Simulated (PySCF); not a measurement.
# A series of single points on AlSn

System: AlSn (P-6m2, 2 atoms in the cell).
Method: Kohn-Sham DFT of a periodic cell in Gaussian orbitals, PBEsol, DZVP-MOLOPT-SR/GTH-PBE, no spin polarisation (PySCF 2.14.0).

The 7 runs differ only in the geometry, by an even scaling of the cell at fixed fractional positions. The structure derives from a Materials Project entry.

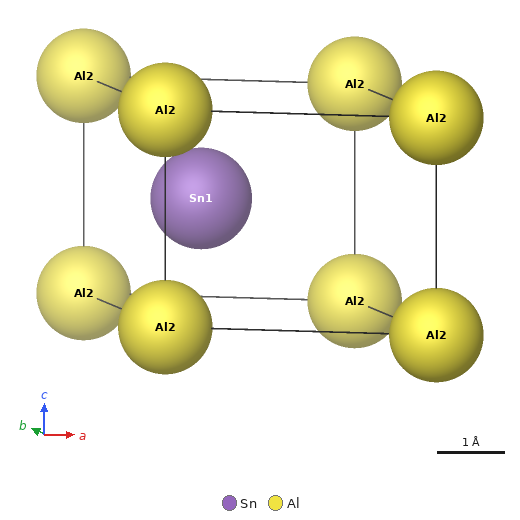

Figure 1. The structure of run 4 (spheres-only view of the cell of the calculation, seen slightly off an axis; atoms are numbered from 1 in the order of the input).

**Input of run 4**
```python
import json
import numpy as np
from pyscf.pbc import gto, scf, dft, df

cell = gto.Cell()
cell.a = '''
  4.1981056157    0.0000000000    0.0000000000
 -2.0990528078    3.6356661109    0.0000000000
  0.0000000000    0.0000000000    3.3068470000'''
cell.atom = '''
Sn  -0.0000000002    2.4237774074    1.6534235000
Al   0.0000000000    0.0000000000    0.0000000000'''
cell.unit = 'A'
cell.basis = {'Al': 'DZVP-MOLOPT-SR-GTH-q3', 'Sn': 'DZVP-MOLOPT-SR-GTH-q4'}
cell.pseudo = {'Al': 'GTH-PBE-q3', 'Sn': 'GTH-PBE-q4'}
cell.ke_cutoff = 50  # hartree
cell.exp_to_discard = 0.02
cell.precision = 1e-08
cell.space_group_symmetry = True
cell.symmorphic = False
cell.max_memory = 2940  # MB
cell.verbose = 4
cell.build()

res = {}
kpts = cell.make_kpts([7, 7, 8], space_group_symmetry=True, time_reversal_symmetry=True)
cell.space_group_symmetry = False  # the mesh holds the operations; no search on the supercells of the integral code
mf = dft.KRKS(cell, kpts, xc='pbesol')
mf = mf.multigrid_numint()
mf = mf.smearing(sigma=0.00183747, method='fermi')  # hartree
mf.conv_tol = 1e-07
mf.max_cycle = 60

mf.kernel()
res.update(converged=bool(mf.converged), e_tot=mf.e_tot, nelec=cell.nelectron, nao=cell.nao, mesh=list(map(int, cell.mesh)), a=cell.lattice_vectors().tolist(), coords=cell.atom_coords().tolist(),
           mo_energy=[np.real(x).tolist() for x in mf.mo_energy], mo_occ=[np.real(x).tolist() for x in mf.mo_occ])
res.update(e_free=mf.e_free, e_zero=mf.e_zero)
res.update(kpts=kpts.kpts_scaled_ibz.tolist(), weights=kpts.weights_ibz.tolist())
res['parts'] = {k: float(np.real(v)) for k, v in mf.scf_summary.items() if np.isscalar(v)}
json.dump(res, open('results.json', 'w'))
if not mf.converged:
    raise SystemExit('SCF not converged')

print('levels (eV)')
for i, kp in enumerate(res['kpts'][:40]):
    print('k %7.4f %7.4f %7.4f  ' % tuple(kp), ' '.join('%.3f' % (x * 27.211386) for x in res['mo_energy'][i][:9]))

mf = mf.to_khf()  # unfold to the whole mesh
kpts = mf.kpts
# Mulliken populations
dm, s = np.asarray(mf.make_rdm1()), np.asarray(mf.get_ovlp())
sites = cell.aoslice_by_atom()[:, 2:]
tot = np.einsum('kij,kji->i', dm, s).real / len(kpts)
res['mulliken'] = [cell.atom_charge(i) - tot[a0:a1].sum() for i, (a0, a1) in enumerate(sites)]
print('Mulliken charges', np.round(res['mulliken'], 5))

# density of states, Gaussians of 0.15 eV
e = np.asarray(mf.mo_energy).real.reshape(1, -1) * 27.211386
ef = mf.get_fermi()
ef = np.max(ef) * 27.211386
x = np.arange(-15, 10.01, 0.1) + round(ef, 1)
dos = np.exp(-((x[:, None, None] - e) / 0.15) ** 2 / 2).sum(-1).T / (0.15 * np.sqrt(2 * np.pi) * len(kpts)) * 2
res.update(dos_e=x.tolist(), dos=dos.tolist())
for a, b in zip(x[::5], dos.T[::5]):
    print('%8.2f' % a, ' '.join('%9.4f' % y for y in b))

# density on a uniform mesh
grids = dft.gen_grid.UniformGrids(cell)
grids.mesh = [23, 23, 19]
grids.build()
ni = dft.numint.KNumInt()
rho = [ni.get_rho(cell, x, grids, kpts) for x in [dm]]
np.save('rho.npy', np.reshape(rho, (-1, *grids.mesh)))
res['done'] = True
json.dump(res, open('results.json', 'w'))
```

Command:
```bash
OMP_NUM_THREADS=2 python -u run.py > log
```

Run 3 has the same physical settings and fractional positions; its lattice vectors (Å) are:
```
   4.169930    0.000000    0.000000
  -2.084965    3.611265    0.000000
   0.000000    0.000000    3.284653
```

**Results, with one run withheld**

| run | volume per atom (Å³) | free energy per atom, from the lowest run given (meV) |
| --- | --- | --- |
| 1 | 23.722 | 21.79 |
| 2 | 24.227 | 10.45 |
| 3 | 24.731 | ? |
| 4 | 25.236 | 0.00 |
| 5 | 25.741 | 0.09 |
| 6 | 26.245 | 3.22 |
| 7 | 26.750 | 9.06 |

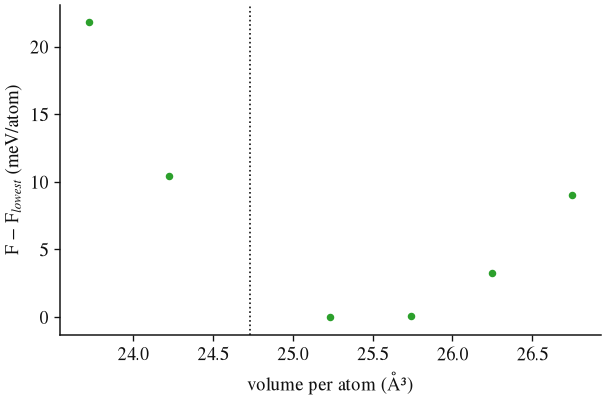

Figure 2. Free energy per atom of the runs given; the dotted line marks run 3.

Estimate the energy of run 3 from the others.

A cubic polynomial in V^(−2/3) (the Birch–Murnaghan form), fitted to the 6 runs given, misses them by at most 0.01 meV per atom. With x = V^(−2/3) − 0.11609 Å⁻², it reads F = −0.11572 + 811.55 x + 6.9535e+05 x² + 1.5558e+06 x³ (meV per atom). At run 3 it gives 3.34 meV per atom, and the run itself gives 3.33. The fit has its minimum at 25.474 Å³ per atom, where V d²F/dV² gives 51.7 GPa. Cell shape and fractional positions are held, so this is the stiffness under even scaling; the relaxed bulk modulus wasn't computed.

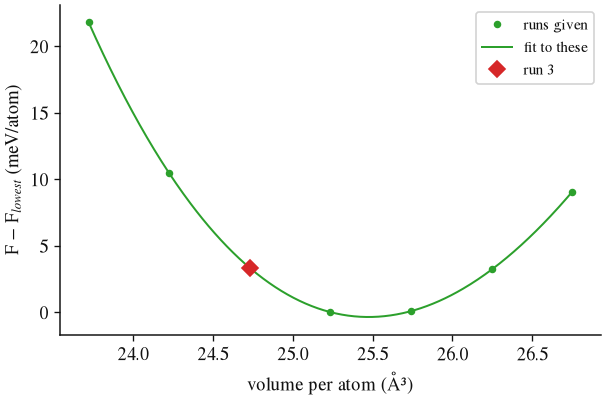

Figure 3. The fit and the withheld run.

**Output, shortened to warnings, some set-up lines, iterations and results (run 3)**
```
k-points in IBZ                         weights
[...]
cycle= 1 E= -5.53815154546858  delta_E= -0.065  |g|= 0.19  |ddm|= 14.8
cycle= 2 E= -5.53859964820784  delta_E= -0.000448  |g|= 0.0938  |ddm|= 1.09
cycle= 3 E= -5.53874748210863  delta_E= -0.000148  |g|= 0.0198  |ddm|= 0.378
cycle= 4 E= -5.53874627552374  delta_E= 1.21e-06  |g|= 0.000987  |ddm|= 0.0907
cycle= 5 E= -5.53874698267239  delta_E= -7.07e-07  |g|= 0.000113  |ddm|= 0.00723
cycle= 6 E= -5.53874694992494  delta_E= 3.27e-08  |g|= 6.45e-06  |ddm|= 0.000787
    sigma = 0.00183747  Optimized mu = 0.214833107029  entropy = 0.0913018172175
nelec by numeric integration = 6.999999999972462
    Total E(T) = -5.53874694857339  Free energy = -5.53891471292348  E0 = -5.53883083074844
Extra cycle  E= -5.53874694857339  delta_E= 1.35e-09  |g|= 1.94e-06  |ddm|= 5.16e-05
converged SCF energy = -5.53874694857339
levels (eV)
k  0.0000  0.0000  0.0000   -4.736 5.638 5.638 6.659 8.584 8.999 8.999 11.643 17.130
k  0.0000  0.0000  0.5000   -1.662 -0.544 8.665 8.665 9.572 9.572 9.879 10.298 13.184
k  0.0000  0.0000  0.6250   -2.779 1.025 7.620 7.620 8.627 10.227 10.227 11.936 12.664
k  0.0000  0.0000  0.7500   -3.867 3.445 6.544 6.544 7.603 9.738 9.738 13.991 14.527
k  0.0000  0.0000  0.8750   -4.522 5.867 5.867 6.131 7.094 9.193 9.193 14.428 15.930
k  0.5714  0.4286  0.0000   -3.076 -0.334 4.012 6.387 10.296 12.878 13.401 14.597 14.930
k  0.5714  0.4286  0.5000   -0.050 1.247 2.847 3.742 7.148 8.248 9.812 10.066 18.682
k  0.5714  0.4286  0.6250   -1.114 1.653 2.799 5.324 6.032 8.382 9.782 12.002 17.836
k  0.5714  0.4286  0.7500   -2.196 0.566 4.925 5.208 7.273 7.737 12.066 14.281 16.878
k  0.5714  0.4286  0.8750   -2.856 -0.107 4.242 6.573 8.117 10.493 14.071 15.043 16.553
k  0.7143  0.2857  0.0000   -3.915 1.359 4.427 6.872 9.435 11.787 12.080 13.099 14.468
k  0.7143  0.2857  0.5000   -0.853 0.333 4.512 5.454 7.559 8.591 10.292 10.543 16.261
k  0.7143  0.2857  0.6250   -1.949 1.870 3.380 6.438 7.006 8.893 10.075 12.264 15.024
k  0.7143  0.2857  0.7500   -3.038 2.245 4.336 5.336 7.741 9.447 11.851 12.913 14.574
k  0.7143  0.2857  0.8750   -3.697 1.583 4.656 6.911 7.346 12.024 12.172 12.657 15.467
k  0.7143  0.7143  0.0000   -2.635 -0.442 1.929 10.836 10.848 11.111 12.379 14.141 14.482
k  0.7143  0.7143  0.5000   0.364 1.788 2.771 3.502 5.116 6.073 13.433 13.832 15.785
k  0.7143  0.7143  0.6250   -0.669 1.543 3.312 3.945 5.118 7.692 12.761 13.111 15.625
k  0.7143  0.7143  0.7500   -1.750 0.453 2.837 5.767 7.436 10.174 11.829 12.092 15.182
k  0.7143  0.7143  0.8750   -2.413 -0.217 2.157 8.600 10.116 11.208 11.379 13.283 14.651
k  0.8571  0.1429  0.0000   -4.527 3.607 5.146 7.605 8.803 9.532 9.964 11.928 16.457
k  0.8571  0.1429  0.5000   -1.454 -0.319 6.744 7.634 8.241 9.180 10.955 10.962 13.997
k  0.8571  0.1429  0.6250   -2.566 1.243 5.607 7.141 9.028 9.734 10.367 11.390 13.086
k  0.8571  0.1429  0.7500   -3.655 3.633 4.559 6.051 8.490 10.302 10.595 11.811 14.234
k  0.8571  0.1429  0.8750   -4.312 3.824 5.374 6.481 7.887 9.789 10.146 14.337 14.703
k  0.8571  0.5714  0.0000   -2.745 -0.599 2.799 8.022 10.671 12.466 13.797 14.100 15.155
k  0.8571  0.5714  0.5000   0.258 1.644 2.606 3.407 5.985 6.916 11.516 11.690 17.449
[...]
```

Timing: 7 timed runs behind this (inputs of 2 atoms) took 2.2 to 2.7 min of wall time each (median 2.4 min), on 2 threads of Intel Xeon at 2.5 GHz (Skylake/Cascade Lake). The hosts were shared with other jobs, which can slow a run.
